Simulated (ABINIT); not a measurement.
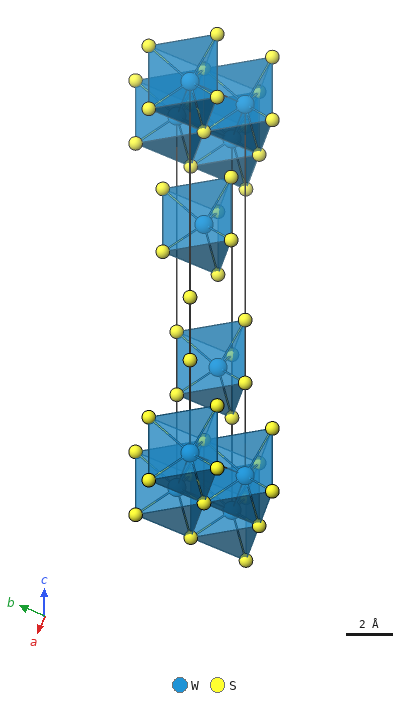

Figure 1. The structure (polyhedral view of the cell 3 times as large as that of the calculation, set on its symmetry axes, seen at an oblique angle; polyhedra are completed across the faces of the cell). An atom can appear more than once, as a periodic image.

## WS$_{2}$: G0W0 calculation (part 1 of 3)

The run: G0W0 calculation of WS$_{2}$ (R3m, 3 atoms in the cell). Method and program: Kohn-Sham DFT of a periodic cell, LDA, PseudoDojo NC SR LDA v0.4.1 standard, G0W0, no spin polarisation (ABINIT 10.8.3).

The structure derives from an entry of the Crystallography Open Database.

Input file
```
# Datasets
ndtset 4

# Pseudopotentials
pp_dirpath "./"
pseudos "W.upf, S.upf"

# Structure
acell 12.1459563582 12.1459563582 12.1459563582
rprim
     0.2456683906     0.1418367115     0.9589209504
    -0.2456683906     0.1418367115     0.9589209504
     0.0000000000    -0.2836734229     0.9589209504
ntypat 2
znucl 74 16
natom 3
typat 1 2 2
xred
            0.0            0.0            0.0
   0.5810000000   0.5810000000   0.5810000000
   0.7503000000   0.7503000000   0.7503000000

# Plane-wave basis
ecut 30.0

# k points
kptopt 1
ngkpt 5 5 5
nshiftk 1
shiftk 0.0 0.0 0.0
istwfk *1

# Exchange and correlation
ixc 7

# Bands and occupations
occopt 1

# SCF cycle
nstep 80
diemac 6.0

# Output
iomode 3
prteig 0
prtebands 0

# Dataset 1: ground state
nband1 13
tolvrs1 1.0e-12
prtden1 1
prtwf1 0

# Dataset 2: empty bands at fixed density
iscf2 -2
getden2 1
nband2 126
nbdbuf2 10
tolwfr2 1.0e-12
nstep2 120
prtden2 0

# Dataset 3: screening
optdriver3 3
getwfk3 2
nband3 116
ecuteps3 8.0
ecutwfn3 18.0
inclvkb3 2
gwcalctyp3 2
nfreqim3 8
nfreqre3 10
freqremax3 30.0 eV

# Dataset 4: self-energy
optdriver4 4
getwfk4 2
nband4 116
ecuteps4 8.0
ecutsigx4 30.0
ecutwfn4 30.0
symsigma4 1
getscr4 3
gwcalctyp4 2
gw_qprange4 0
```

Machine: 4 threads of Arm Neoverse V2, 24 GiB of memory available, shared host.

Run as:
```bash
mpirun --bind-to none -np 4 abinit run.abi > log 2>&1
```

Output
```
.Version 10.8.3 of ABINIT
 DATASET    1 : space group R3 m (#160); Bravais hR (rhombohedral)
================================================================================
 Values of the parameters that define the memory need for DATASET  1.
     intxc =       0    ionmov =       0      iscf =       7    lmnmax =       8
     lnmax =       8     mgfft =      60  mpssoang =       4    mqgrid =    3001
     natom =       3  nloc_mem =       1    nspden =       1   nspinor =       1
    nsppol =       1      nsym =       6    n1xccc =    2501    ntypat =       2
    occopt =       1   xclevel =       1
       mpw =        2852          nfft =      216000          nkpt =          19
================================================================================
================================================================================

 DATASET    2 : space group R3 m (#160); Bravais hR (rhombohedral)
================================================================================
 Values of the parameters that define the memory need for DATASET  2.
     intxc =       0    ionmov =       0      iscf =      -2    lmnmax =       8
     lnmax =       8     mgfft =      60  mpssoang =       4    mqgrid =    3001
     natom =       3  nloc_mem =       1    nspden =       1   nspinor =       1
    nsppol =       1      nsym =       6    n1xccc =    2501    ntypat =       2
    occopt =       1   xclevel =       1
       mpw =        2852          nfft =      216000          nkpt =          19
================================================================================
================================================================================

 DATASET    3 : space group R3 m (#160); Bravais hR (rhombohedral)
================================================================================
 Values of the parameters that define the memory need for DATASET  3.
     intxc =       0    ionmov =       0      iscf =       7    lmnmax =       8
     lnmax =       8     mgfft =      48  mpssoang =       4    mqgrid =    3001
     natom =       3  nloc_mem =       1    nspden =       1   nspinor =       1
    nsppol =       1      nsym =       6    n1xccc =    2501    ntypat =       2
    occopt =       1   xclevel =       1
       mpw =        1324          nfft =      110592          nkpt =          19
================================================================================
================================================================================

 DATASET    4 : space group R3 m (#160); Bravais hR (rhombohedral)
================================================================================
 Values of the parameters that define the memory need for DATASET  4.
     intxc =       0    ionmov =       0      iscf =       7    lmnmax =       8
     lnmax =       8     mgfft =      60  mpssoang =       4    mqgrid =    3001
     natom =       3  nloc_mem =       1    nspden =       1   nspinor =       1
    nsppol =       1      nsym =       6    n1xccc =    2501    ntypat =       2
    occopt =       1   xclevel =       1
       mpw =        2852          nfft =      216000          nkpt =          19
================================================================================
================================================================================

--------------------------------------------------------------------------------
------------- Echo of variables that govern the present computation ------------
--------------------------------------------------------------------------------
 -outvars: echo values of preprocessed input variables --------
            acell      1.2145956358E+01  1.2145956358E+01  1.2145956358E+01 Bohr
              amu      1.83850000E+02  3.20660000E+01
           diemac      6.00000000E+00
             ecut1     3.00000000E+01 Hartree
             ecut2     3.00000000E+01 Hartree
             ecut3     1.80000000E+01 Hartree
             ecut4     3.00000000E+01 Hartree
          ecuteps1     0.00000000E+00 Hartree
          ecuteps2     0.00000000E+00 Hartree
          ecuteps3     8.00000000E+00 Hartree
          ecuteps4     8.00000000E+00 Hartree
         ecutsigx1     0.00000000E+00 Hartree
         ecutsigx2     0.00000000E+00 Hartree
         ecutsigx3     0.00000000E+00 Hartree
         ecutsigx4     3.00000000E+01 Hartree
          ecutwfn1     0.00000000E+00 Hartree
          ecutwfn2     0.00000000E+00 Hartree
          ecutwfn3     1.80000000E+01 Hartree
          ecutwfn4     3.00000000E+01 Hartree
        freqremax1     0.00000000E+00 Hartree
        freqremax2     0.00000000E+00 Hartree
        freqremax3     1.10247967E+00 Hartree
        freqremax4     0.00000000E+00 Hartree
           getden1          0
           getden2          1
           getden3          0
           getden4          0
           getscr1          0
           getscr2          0
           getscr3          0
           getscr4          3
           getwfk1          0
           getwfk2          0
           getwfk3          2
           getwfk4          2
        gwcalctyp1          0
        gwcalctyp2          0
        gwcalctyp3          2
        gwcalctyp4          2
             iscf1          7
             iscf2         -2
             iscf3          7
             iscf4          7
              ixc           7
           jdtset        1    2    3    4
         kptrlatt        5    0    0      0    5    0      0    0    5
          kptrlen      2.98387755E+01
            natom           3
            nband1         13
            nband2        126
            nband3        116
            nband4        116
           nbdbuf1          0
           nbdbuf2         10
           nbdbuf3          0
           nbdbuf4          0
           ndtset           4
          nfreqim1         -1
          nfreqim2         -1
          nfreqim3          8
          nfreqim4         -1
          nfreqre1         -1
          nfreqre2         -1
          nfreqre3         10
          nfreqre4         -1
            ngfft1         60      60      60
            ngfft2         60      60      60
            ngfft3         48      48      48
            ngfft4         60      60      60
             nkpt          19
           npweps1          0
           npweps2          0
           npweps3        399
           npweps4        399
          npwsigx1          0
          npwsigx2          0
          npwsigx3          0
          npwsigx4       2813
            nstep1         80
            nstep2        120
            nstep3         80
            nstep4         80
             nsym           6
           ntypat           2
        optdriver1          0
        optdriver2          0
        optdriver3          3
        optdriver4          4
           prtden1          1
           prtden2          0
           prtden3          1
           prtden4          1
        prtebands           0
           prteig           0
            prtwf1          0
            prtwf2          1
            prtwf3          1
            prtwf4          1
            rprim      2.4566839060E-01  1.4183671150E-01  9.5892095040E-01
                      -2.4566839060E-01  1.4183671150E-01  9.5892095040E-01
                       0.0000000000E+00 -2.8367342290E-01  9.5892095040E-01
          spgroup         160
           tolvrs1     1.00000000E-12
           tolvrs2     0.00000000E+00
           tolvrs3     0.00000000E+00
           tolvrs4     0.00000000E+00
           tolwfr1     0.00000000E+00
           tolwfr2     1.00000000E-12
           tolwfr3     0.00000000E+00
           tolwfr4     0.00000000E+00
            typat      1  2  2
           xangst      0.0000000000E+00  0.0000000000E+00  0.0000000000E+00
                      -1.4301773754E-16  3.7342975365E-10  1.0742689992E+01
                      -9.8231940722E-18  4.8224457907E-10  1.3873046990E+01
            xcart      0.0000000000E+00  0.0000000000E+00  0.0000000000E+00
                      -2.7026435511E-16  7.0567996167E-10  2.0300741941E+01
                      -1.8563146478E-17  9.1131018015E-10  2.6216259343E+01
             xred      0.0000000000E+00  0.0000000000E+00  0.0000000000E+00
                       5.8100000000E-01  5.8100000000E-01  5.8100000000E-01
                       7.5030000000E-01  7.5030000000E-01  7.5030000000E-01
            znucl       74.00000   16.00000

================================================================================

 chkinp: Checking input parameters for consistency, jdtset=   1.

 chkinp: Checking input parameters for consistency, jdtset=   2.

 chkinp: Checking input parameters for consistency, jdtset=   3.

 chkinp: Checking input parameters for consistency, jdtset=   4.

================================================================================
== DATASET  1 ==================================================================

--- !DatasetInfo
iteration_state: {dtset: 1, }
dimensions: {natom: 3, nkpt: 19, mband: 13, nsppol: 1, nspinor: 1, nspden: 1, mpw: 2852, }
cutoff_energies: {ecut:  30.0, pawecutdg:  -1.0, }
electrons: {nelect:   2.60000000E+01, charge:   0.00000000E+00, occopt:   1.00000000E+00, tsmear:   1.00000000E-02, }
meta: {optdriver: 0, ionmov: 0, optcell: 0, iscf: 7, paral_kgb: 0, }
...

 Exchange-correlation functional for the present dataset will be:
  LDA: Perdew-Wang 92 LSD fit to Ceperley-Alder data - ixc=7
  J.P.Perdew and Y.Wang, PRB 45, 13244 (1992)

 Real(R)+Recip(G) space primitive vectors, cartesian coordinates (Bohr,Bohr^-1):
 R(1)=  2.9838776  1.7227425 11.6470120  G(1)=  0.1675672  0.0967450  0.0286196
 R(2)= -2.9838776  1.7227425 11.6470120  G(2)= -0.1675672  0.0967450  0.0286196
 R(3)=  0.0000000 -3.4454850 11.6470120  G(3)=  0.0000000 -0.1934899  0.0286196
 Unit cell volume ucvol=  3.5922549E+02 bohr^3
 Angles (23,13,12)=  2.84426739E+01  2.84426739E+01  2.84426739E+01 degrees

 getcut: wavevector=  0.0000  0.0000  0.0000  ngfft=  60  60  60
         ecut(hartree)=     30.000   => boxcut(ratio)=   2.00448

--- Pseudopotential description ------------------------------------------------
- pspini: atom type   1  psp file is ./W.upf
  74.00000  14.00000  180309                  znucl, zion, pspdat
12 -1012 3 -1 1380                            pspcod,pspxc,lmax,lloc,mmax
     nproj     2     2     2     2

- pspini: atom type   2  psp file is ./S.upf
  16.00000   6.00000  180309                  znucl, zion, pspdat
12 -1012 2 -1 1132                            pspcod,pspxc,lmax,lloc,mmax
     nproj     2     2     2     0

   7.42794390E+02                                ecore*ucvol(ha*bohr**3)
--------------------------------------------------------------------------------

================================================================================

--- !BeginCycle
iteration_state: {dtset: 1, }
solver: {iscf: 7, nstep: 80, nline: 4, wfoptalg: 0, }
tolerances: {tolvrs: 1.00E-12, }
...

     iter   Etot(hartree)      deltaE(h)  residm     vres2
 ETOT  1  -98.011279580537    -9.801E+01 5.794E-02 4.438E+02
 ETOT  2  -97.965284903720     4.599E-02 4.273E-03 5.892E+03
 ETOT  3  -98.134339864696    -1.691E-01 6.757E-04 1.942E+02
 ETOT  4  -98.141738518983    -7.399E-03 9.813E-05 2.822E+01
 ETOT  5  -98.142349323130    -6.108E-04 9.383E-06 1.384E+00
 ETOT  6  -98.142375513829    -2.619E-05 8.932E-07 3.740E-01
 ETOT  7  -98.142384648416    -9.135E-06 1.372E-07 1.469E-02
 ETOT  8  -98.142385083220    -4.348E-07 1.815E-08 2.294E-04
 ETOT  9  -98.142385091265    -8.045E-09 1.508E-09 1.142E-05
 ETOT 10  -98.142385092205    -9.396E-10 2.170E-10 2.662E-06
 ETOT 11  -98.142385092362    -1.572E-10 2.626E-11 8.129E-07
 ETOT 12  -98.142385092386    -2.358E-11 4.528E-12 2.560E-09
 ETOT 13  -98.142385092386    -7.958E-13 7.172E-13 9.087E-10
 ETOT 14  -98.142385092386     5.969E-13 9.255E-14 1.310E-10
 ETOT 15  -98.142385092387    -1.208E-12 1.652E-14 1.338E-11
 ETOT 16  -98.142385092388    -1.137E-12 1.926E-15 2.114E-12
 ETOT 17  -98.142385092387     1.279E-12 3.716E-16 1.971E-13

 At SCF step   17       vres2   =  1.97E-13 < tolvrs=  1.00E-12 =>converged.

 Cartesian components of stress tensor (hartree/bohr^3)
  sigma(1 1)=  1.42689798E-04  sigma(3 2)= -2.05052971E-13
  sigma(2 2)=  1.42689796E-04  sigma(3 1)=  0.00000000E+00
  sigma(3 3)=  1.28797274E-04  sigma(2 1)=  0.00000000E+00
```

Run time: the ABINIT run behind this (3 atoms in its input) took 34 min of wall time on 4 MPI ranks of Arm Neoverse V2. The machine was shared with other jobs, which can slow a run.
